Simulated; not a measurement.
# The band structure of TlCl

TlCl in the cubic space group Pm3̄m, with a = 3.834 Å. The plot shows bands taken from a PBE calculation by the program (a plane-wave cutoff of 420 eV and 6 × 6 × 6 k-points). Dots are the computed points. Zero is the top of the valence band.

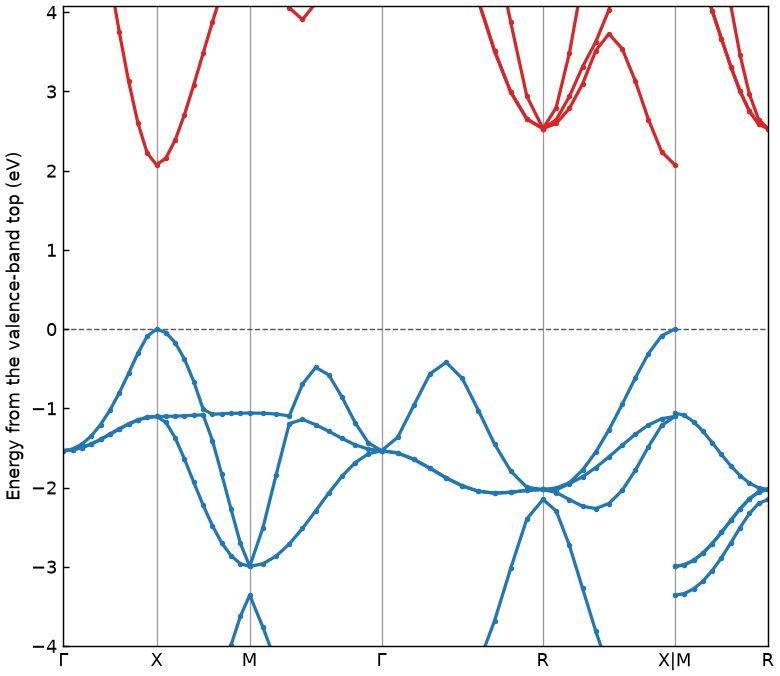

**Where on the path does the valence band peak?** At X.

**Where does the lowest empty state lie?** At X.

**Is the gap on this path direct, and how large is it?** Direct, 2.07 eV.

Gaps from PBE tend to fall short of measured ones, often by a third or more. The run leaves out spin–orbit coupling, which for Tl splits and shifts bands noticeably.

Run time: 0.59 s on 4 threads of Intel Xeon Platinum 8488C (Sapphire Rapids), shared host (SCF and bands, PBE, TlCl, 2 atoms, k-mesh 6×6×6, cutoff 420 eV).
